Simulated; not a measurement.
# H_S (+2) in a 54-atom cell of ZnS (F-43m), part 2 of 2

One charge state (+2) of a hydrogen on a lattice site in ZnS (F-43m), run in a cell of 54 host atoms with 1 S taken out and 1 H put in.

Plane-wave PAW DFT, r2SCAN; relaxation and single points of a defect supercell at fixed charge in a uniform background.

So far: The starting structure; Relaxation, r2SCAN.

**2. Relaxation, r2SCAN (continued)**

Level of this step: plane-wave PAW DFT, r2SCAN; relaxation of all atoms of a defect supercell at fixed charge in a uniform background; PAW set soft_1.

Relaxation path:

| step | energy less that of the first step (eV) | largest force component (eV/Å) |
| --- | --- | --- |
| 1 | 0.0000 | 0.8974 |
| 2 | -0.5009 | 0.3573 |
| 3 | -0.6801 | 0.1936 |
| 4 | -0.8256 | 0.1644 |
| 5 | -0.6834 | 1.2614 |
| 6 | -0.8810 | 0.1185 |
| 7 | -0.9034 | 0.0719 |
| 8 | -0.9190 | 0.1078 |
| 9 | -0.9530 | 0.1991 |
| 10 | -0.9934 | 0.2028 |
| 11 | -1.0304 | 0.0846 |
| 12 | -1.0341 | 0.0501 |
| 13 | -1.0365 | 0.0235 |
| 14 | -1.0368 | 0.0141 |

Relaxation step 5 was tried and not accepted.

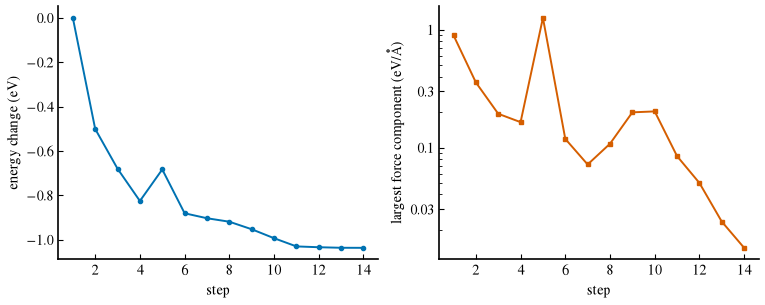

Energy and largest force along the relaxation.

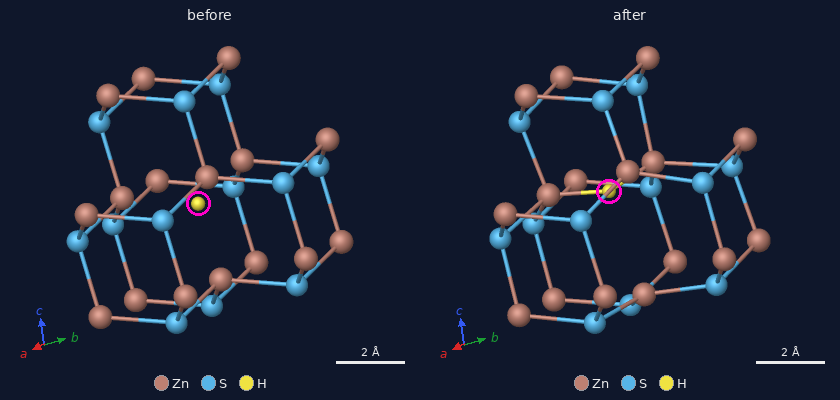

Before and after: the atoms that start within 5 Å of the centre. H10, which moves most, is ringed if it is among them.

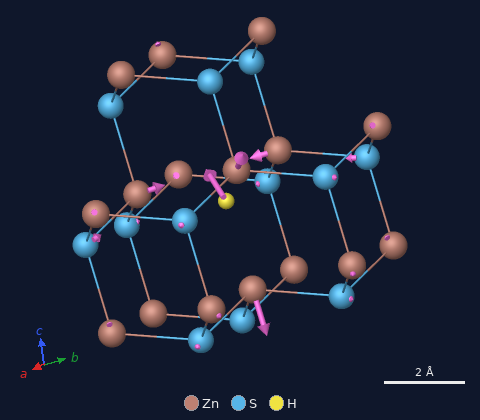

Displacements in the relaxation from the typed sites near the centre, exaggerated, the mean shift taken out; the longest in the cell stands for 0.66 Å.

The atoms that moved most (Å, from the sites as typed, ahead of the random displacement, the mean shift of all atoms taken out):

| atom | dx | dy | dz | length |
| --- | --- | --- | --- | --- |
| H10 | 0.005 | 0.005 | -0.664 | 0.664 |
| Zn35 | 0.286 | 0.287 | 0.307 | 0.508 |
| Zn33 | -0.275 | -0.275 | 0.287 | 0.483 |
| Zn17 | -0.171 | 0.173 | -0.006 | 0.243 |
| Zn29 | 0.172 | -0.172 | -0.007 | 0.243 |
| S52 | -0.091 | 0.093 | -0.050 | 0.140 |
| S22 | 0.093 | -0.090 | -0.050 | 0.139 |
| Zn53 | 0.006 | 0.038 | 0.059 | 0.070 |

The largest force component ends at 0.0141 eV/Å, within the tolerance of 0.02 eV/Å. The energy fell by 1.04 eV, counted from the randomly displaced start.

Neighbours of H10 at the end:

| atom | distance (Å) |
| --- | --- |
| Zn17 | 1.800 |
| Zn29 | 1.800 |
| Zn33 | 3.252 |
| Zn35 | 3.268 |
| S46 | 3.345 |
| S4 | 3.346 |
| S6 | 3.347 |
| S48 | 3.347 |

**3. Levels and charges at this geometry**

The relaxed structure is kept and the sampling changed to a 2×2×2 shifted mesh. This run also reports how far each state near the gap is spread, and the spin density at the nuclei.

The sampling is now a 2×2×2 shifted mesh.

Contents of qp2_M1.point/input.yaml:

```yaml
crystal:
  checkpoint: "../qp2_M1.relax.run"
  host: checkpoint
total_charge: 2
basis:
  ecutwfc: 500
  xc_grid: 2
hamiltonian:
  xc: r2scan
  pseudopotentials: { kind: paw, paw: { folder: soft_1 } }
kpoints:
  mp_grid: { grid: [2, 2, 2], shift: [0.5, 0.5, 0.5] }
magnetization:
  spin_polarized: true
  initial_magnetization: 1
  spin_locking: { lock_magnetization: hard }
scf:
  occupations: { method: fermi_dirac, width: 0.01 }
  max_iter: 80
output:
  forces: true
  eigenvalues: true
  charged_corrections:
    epsilon: 6.09
    static_epsilon: 9.21
    defect_position: [0.25, 0.583333, 0.583333]
  eigenstates: { localisation: true }
  populations: true
  efg: {}
  band_densities: [{ bands: [v1, v1] }, { bands: [c1, c1] }]
  write_density: true
  write_potential: true
  volumetric_format: npy
  elf: true
checkpoint:
  read: "../qp2_M1.relax.run"
  write: "../qp2_M1.point.run"
  compress: false
  write_wavefunctions: false
  write_every: 100000
```

Run with:

```bash
$ dft run input.yaml --threads 4 --pin off --max-ram 15073MiB --backend cpu --events-out ev --progress --plain --runs-dir out
```

Numbers of over 12 decimals in the logs are rounded to 6 here.

Output:

```text
[...]
crystal.checkpoint: the structure is that of <dir>, a `relax` run, at its step 14: its result, under r2scan at a charge of 2 e; 54 atoms read, 0 with a starting moment; crystal.structure_sha256 for this input is
[...]
Crystal: 54 atoms, lattice volume = 1057.178 Å³
Basis set: ecut = 500 eV, 26813 PW (Γ), exchange–correlation on 180×180×180 points (8 copies of the dense FFT grid, shifted against one another)
Bands: 294, of which v1, the nominal top of the filled ones, is band 240 counted from 1 (239 counted from 0)
Symmetry: 1 space group operations
[...]
k-points: 4 of 8 (time reversal used)
[...]
Stability of the state it starts from, as read at its close in the collinear treatment: not read, because the mixer in use, unlike msr1, does not test its closes by its own steps (another_mixer); its run was given moments
Starting moments: Σ|m| = 1 μB on 54 of 54 sites; this step starts from the density that it was given
[...]
SCF iter  13: F=-113422.057773 eV  HF=-113422.057773 eV  |F-HF|=4.54e-9  |Δ(HF+E_count)|=   1.15e-8  Δρ=4.58e-7 (↑4.52e-7 ↓4.58e-7)  dr2=7.70e-9  dr2_τ=2.49e-11  dr2_m=1.91e-10  M=1.000 μB ∫|m|=1.134 μB  ethr=6.60e-12  ⟨swp⟩=8.0  Hψ=15076  notcnv=0
SCF 1 converged in 13 iterations: F = -113422.057773 eV  dr2 = 7.70e-9
[...]
this state was not tested for a lower state beside it, because the mixer in use, unlike msr1, does not test its closes by its own steps (another_mixer; see scf.mixing.algorithm and scf.lower_state_search)
SCF converged after 13 iterations
Magnetization: 1.0000 μB (240.0000 up, 239.0000 down)
Absolute magnetization: 1.1397 μB (∫|ρ↑−ρ↓|, with the PAW one-centre terms)
[...]
Per-site moments (μB) at R_I (Å): [(0.00681683, 0.957855), (0.023047, 0.956504), (0.00514115, 0.955629), [... 51 left out ...]
Free energy (F): -113422.057773 eV
[...]
Internal energy: -113422.054819 eV  (E = F + TS)
E sigma→0 (E₀):  -113422.056296 eV
Entropy (-TS):   -0.002954 eV (-0.055 meV/atom)
Fermi energy:    5.198890 (↑ 6.826837, ↓ 5.146927) eV
[...]
--- Forces (eV/Å), atoms counted from 1 ---
  atom   1  Zn     0.03034277     0.03792002    -0.01876418
  atom   2  S     -0.03941070    -0.04100692     0.02318500
  [... 1 atom left out ...]
  atom   4  S     -0.02302209    -0.05260152     0.01064516
  [... 5 atoms left out ...]
  atom  10  H     -0.00067685    -0.00044552    -0.04569081
  [... 6 atoms left out ...]
  atom  17  Zn    -0.02926285     0.04341559     0.00558897
  [... 4 atoms left out ...]
  atom  22  S     -0.03451569     0.00199096     0.01393140
  [... 6 atoms left out ...]
  atom  29  Zn     0.04416082    -0.02623404     0.00610302
  [... 3 atoms left out ...]
  atom  33  Zn    -0.04042573    -0.03547384     0.04302505
  [... 1 atom left out ...]
  atom  35  Zn     0.02792784     0.02893602    -0.00627481
  [... 10 atoms left out ...]
  atom  46  S     -0.04498348    -0.02928356     0.01232861
  [... 1 atom left out ...]
  atom  48  S     -0.01496201     0.01800811     0.00508992
  [... 3 atoms left out ...]
  atom  52  S      0.00195016    -0.03530514     0.01190565
  [... 2 atoms left out ...]
  max |Σ_I F_I| component: 4.21e-4 eV/Å
--- PAW observables at the nuclei: V_zz in 10²¹ V/m², potentials from the cell's mean, atoms counted from 1 ---
  [... 6 lines on atoms farther from the defect left out ...]
  atom   4  S  V_zz =    -1.207354   η = 0.1348   by run symmetry: allowed
            electrostatic potential = -1632.429206 V   contact ρ = 19865.872813 e/Å³   contact ρ_s (e/Å³): all electrons +0.058790, valence +0.051147
  [... 10 lines on atoms farther from the defect left out ...]
  atom  10  H  V_zz =    +0.666504   η = 0.2756   by run symmetry: allowed
[...]
atom  17  Zn V_zz =    +2.150024   η = 0.7447   by run symmetry: allowed
[...]
atom  22  S  V_zz =    +2.213728   η = 0.6472   by run symmetry: allowed
[...]
atom  29  Zn V_zz =    +2.152652   η = 0.7582   by run symmetry: allowed
[...]
atom  33  Zn V_zz =   +15.477083   η = 0.0064   by run symmetry: allowed
[...]
atom  35  Zn V_zz =   +15.448723   η = 0.0209   by run symmetry: allowed
[...]
atom  46  S  V_zz =    -1.202107   η = 0.1336   by run symmetry: allowed
[...]
atom  48  S  V_zz =    +0.924140   η = 0.7309   by run symmetry: allowed
[...]
atom  52  S  V_zz =    +2.214805   η = 0.6462   by run symmetry: allowed
[...]
--- Charged-cell corrections in eV (Makov–Payne, q = +2.000 e, ε = 6.090 of the electrons, 9.210 with the ions) ---
[...]
E_corr1          = +1.340772  (monopole, q²α_M/2εL)
  F Makov-Payne    = n/a  (the rows are of the electrons' constant alone; dft place-levels tells what screens the charge)
[...]
--- Band table (eV; the first three rows and the last of 8) ---
[...]
[... further k-points left out ...]
--- Löwdin populations: 54 sites ---
  site symbol       q [e]    m [muB]
     0     Zn     10.6649     0.0014
     1      S      7.0967     0.0357
  [... 1 atom left out ...]
     3      S      7.0979     0.0367
  [... 5 atoms left out ...]
     9      H      1.5861     0.0009
  [... 6 atoms left out ...]
    16     Zn     10.6778     0.0003
  [... 4 atoms left out ...]
    21      S      7.0833     0.0370
  [... 6 atoms left out ...]
    28     Zn     10.6778     0.0003
  [... 3 atoms left out ...]
    32     Zn     10.7013     0.0002
  [... 1 atom left out ...]
    34     Zn     10.7001     0.0002
  [... 10 atoms left out ...]
    45      S      7.0980     0.0364
  [... 1 atom left out ...]
    47      S      7.1005     0.0298
  [... 3 atoms left out ...]
    51      S      7.0834     0.0368
  [... 2 atoms left out ...]
  spilling = 0.010234 (of n_electrons = 479.000000)
--- Band densities, each state counted as filled ---
  window                                       electrons  max residual (eV)  cut levels
  bands: [v1, v1]                    1.000000 + 1.000000             1.2e-4           0
  bands: [c1, c1]                    1.000000 + 1.000000             4.7e-4           0
```

It took 7.7 min on 4 threads of Arm Neoverse V2, shared host; peak memory 8 GiB.

In the SCF lines HF is the Harris–Foulkes energy and dr2 the Hartree energy of the density residual, in eV; the loop may stop once dr2 is under the threshold and the program's other checks hold. Hψ counts applications of the Hamiltonian.

Under r2SCAN at a 2×2×2 shifted mesh the largest force component on this structure is 0.08 eV/Å.

From eigenstates.tsv, first k-point; energies on the run's zero. The participation number counts the atoms that a state is spread over, of 54; bands count from 0.

| spin | band | energy (eV) | occupation | participation | largest share on | share |
| --- | --- | --- | --- | --- | --- | --- |
| down | 232 | 4.681 | 1.00 | 31.0 | S44 | 0.07 |
| down | 233 | 4.695 | 1.00 | 29.1 | S40 | 0.08 |
| down | 234 | 4.744 | 1.00 | 35.7 | S22 | 0.05 |
| down | 235 | 4.843 | 1.00 | 39.7 | S38 | 0.05 |
| down | 236 | 4.881 | 1.00 | 38.0 | S48 | 0.05 |
| down | 237 | 4.924 | 1.00 | 39.9 | S22 | 0.04 |
| down | 238 | 5.284 | 0.00 | 36.3 | S42 | 0.05 |
| down | 239 | 5.317 | 0.00 | 36.9 | S42 | 0.05 |
| down | 240 | 8.522 | 0.00 | 43.9 | Zn35 | 0.07 |
| down | 241 | 9.000 | 0.00 | 16.9 | Zn35 | 0.18 |
| down | 242 | 9.126 | 0.00 | 9.4 | Zn17 | 0.19 |
| up | 234 | 4.691 | 1.00 | 36.2 | S22 | 0.05 |
| up | 235 | 4.822 | 1.00 | 39.8 | S38 | 0.05 |
| up | 236 | 4.835 | 1.00 | 38.1 | S48 | 0.05 |
| up | 237 | 4.869 | 1.00 | 40.8 | S22 | 0.04 |
| up | 238 | 5.232 | 1.00 | 36.6 | S42 | 0.05 |
| up | 239 | 5.251 | 1.00 | 37.5 | S42 | 0.04 |
| up | 240 | 8.512 | 0.00 | 43.9 | Zn35 | 0.07 |
| up | 241 | 8.995 | 0.00 | 16.9 | Zn35 | 0.18 |
| up | 242 | 9.114 | 0.00 | 9.4 | Zn17 | 0.19 |
| up | 243 | 9.263 | 0.00 | 29.6 | Zn35 | 0.11 |
| up | 244 | 9.377 | 0.00 | 30.3 | Zn33 | 0.11 |

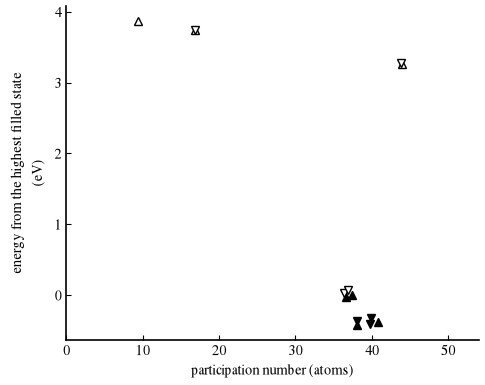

States next to the filling edge at the first k-point: energy against spread. Filled marks are occupied, open marks empty; triangles up and down are the spins.

Valence electrons by atom (Löwdin), nearest atoms first, with the excess over far atoms of the same element, which can also hold differences between inequivalent host sites (the log counts sites from 0):

| atom | distance from the centre (Å) | electrons | excess |
| --- | --- | --- | --- |
| H10 | 0.67 | 1.586 | - |
| Zn17 | 2.14 | 10.678 | 0.009 |
| Zn29 | 2.15 | 10.678 | 0.009 |
| Zn33 | 2.82 | 10.701 | 0.033 |
| Zn35 | 2.83 | 10.700 | 0.032 |
| S52 | 3.68 | 7.083 | -0.008 |
| S22 | 3.69 | 7.083 | -0.008 |
| S46 | 3.79 | 7.098 | 0.007 |

The atoms' spheres hold 0.76 of the 1 μB, none over 0.04 μB.

Isotropic hyperfine couplings from the contact spin densities (Fermi contact term with core polarisation, no dipolar part), the largest:

| atom | isotope | distance from the centre (Å) | contact spin density (e/Å³) | A (MHz) |
| --- | --- | --- | --- | --- |
| Zn43 | 67Zn | 6.99 | -0.209 | -8.7 |
| Zn1 | 67Zn | 6.99 | -0.209 | -8.7 |
| Zn39 | 67Zn | 7.00 | -0.199 | -8.3 |
| Zn37 | 67Zn | 6.98 | -0.194 | -8.1 |
| Zn11 | 67Zn | 4.54 | -0.188 | -7.8 |
| Zn9 | 67Zn | 6.98 | -0.171 | -7.1 |
| Zn7 | 67Zn | 4.53 | -0.170 | -7.1 |
| Zn47 | 67Zn | 4.44 | -0.166 | -6.9 |
| Zn5 | 67Zn | 4.43 | -0.166 | -6.9 |
| Zn45 | 67Zn | 4.45 | -0.159 | -6.6 |

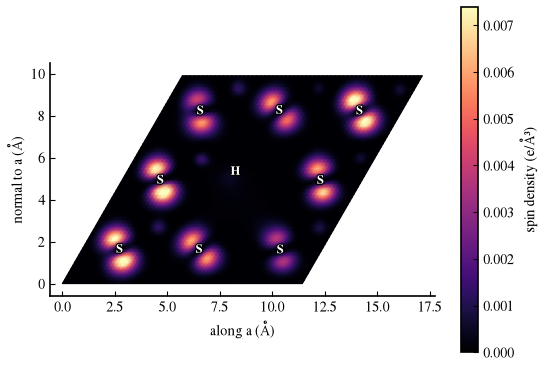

Spin density in the ac plane at fractional y = 0.583, through the centre, with atoms of S and H within 0.45 Å of it.

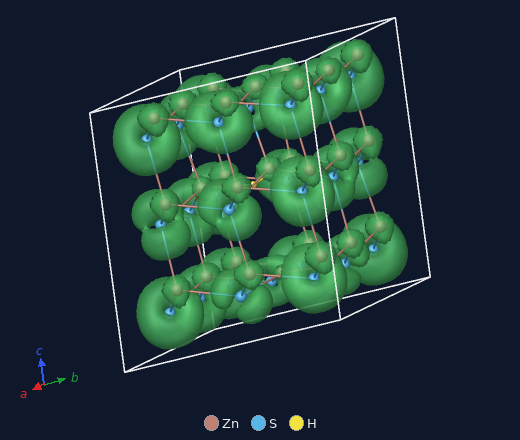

Surface of spin density = 0.0027 e/Å³, which holds about 70 % of the integral of its size.

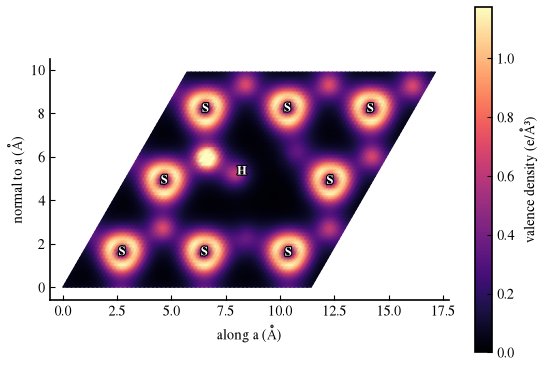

Valence density in the ac plane at fractional y = 0.583, through the centre, with atoms of S and H within 0.45 Å of it. It is the smooth field of the valence electrons, not physical close to the nuclei.

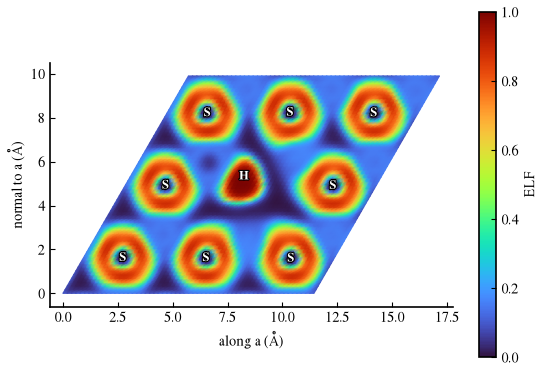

ELF in the ac plane at fractional y = 0.583, through the centre, with atoms of S and H within 0.45 Å of it. It is the smooth field of the valence electrons, not physical close to the nuclei.

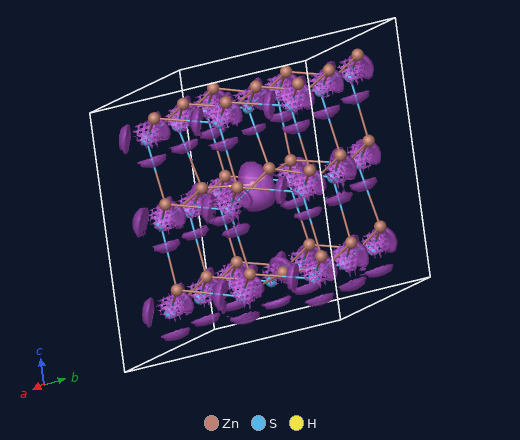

Surface of ELF = 0.85.

From the caveats of place-levels on the r2SCAN run of this state at a 2×2×2 shifted mesh, each cut to its opening words:

- charge +2 (1 μB): it parts from the run at its places by a charge that spreads by about 2.9 Å along one vector (1.6 Å or more is wide), by its potential at epsilon 6.09, taken [...]
- charge +2 (1 μB): a band-filling correction moves a carrier to the host's band edge, which changes its energy by -0.552 eV
- charge +2 (1 μB): its moments are held at its close (magnetization.spin_locking), by a field of 0.052 eV a Bohr magneton, and its energy and levels are of the state that this [...]
- charge +2 (1 μB): flagged: stability check not made

**4. What came out**

| Item | Value |
| --- | --- |
| charge | +2 |
| total moment | 1.00 μB, locked in the input |
| energy gained in the first finished relaxation of this state as set up | 1.04 eV, from the randomly displaced start |
| largest displacement from the ideal sites | 0.66 Å |
| neighbours of H10 | Zn 1.80, Zn 1.80, Zn 3.25, Zn 3.27, S 3.35, S 3.35, S 3.35, S 3.35 Å |
| move of H10 off its site | 0.66 Å |
| states at the filling edge | filled in part |

**Reading.** At charge +2 the cell relaxes by 1.04 eV from its start (a figure that depends in part on that start) in its first finished relaxation; after the last one (r2SCAN) atoms stand up to 0.66 Å from the ideal sites. place-levels (r2SCAN) holds charge +2 at 1 μB, and puts (+2/+1) at 0.00 eV (with band filling) above the valence top, with a gap of 2.70 eV. The energy fell by 1.037 eV from the randomly displaced start; against the sites as typed, H10 ends farthest off, by 0.66 Å, once the mean shift is taken out. H10 ends 0.67 Å from where it was put, so the defect's name tells the start alone. Against a neutral run at the same places, place-levels reads the difference in charge as wide (2.90 Å where it is widest against the cell, wide from 1.62 Å); the carrier so read can be that of either run. Under r2SCAN at a 2×2×2 shifted mesh, some levels at the filling edge are filled in part, under a smearing of 0.01 eV. Under r2SCAN at a 2×2×2 shifted mesh, the place-levels run that reads this state adds a band-filling term of -0.55 eV, which it does where it finds carriers beyond a band edge of the host. Under r2SCAN the spin or a carrier reads as spread out; as far as it is, those hyperfine couplings shrink as the cell grows and aren't those of a centre alone. What this leaves open: r2SCAN makes the gap too small and tends to spread out bound carriers.

[Logs are printed without paths, hosts, clocks, repeated set-up lines and the standing remarks that a program may print on its own settings, such as how far it seeks lower states.]

[Hosts, paths, dates, database ids (printed as entryN), source tags and the programs' standing remarks are cut or masked in the printed files.]

[A defect's name tells the site on which it was built; relaxed atoms can leave that site.]

[For some hosts the program warned that the k-mesh of the response run may be too coarse for force constants and the static dielectric constant; such warnings are not shown here.]
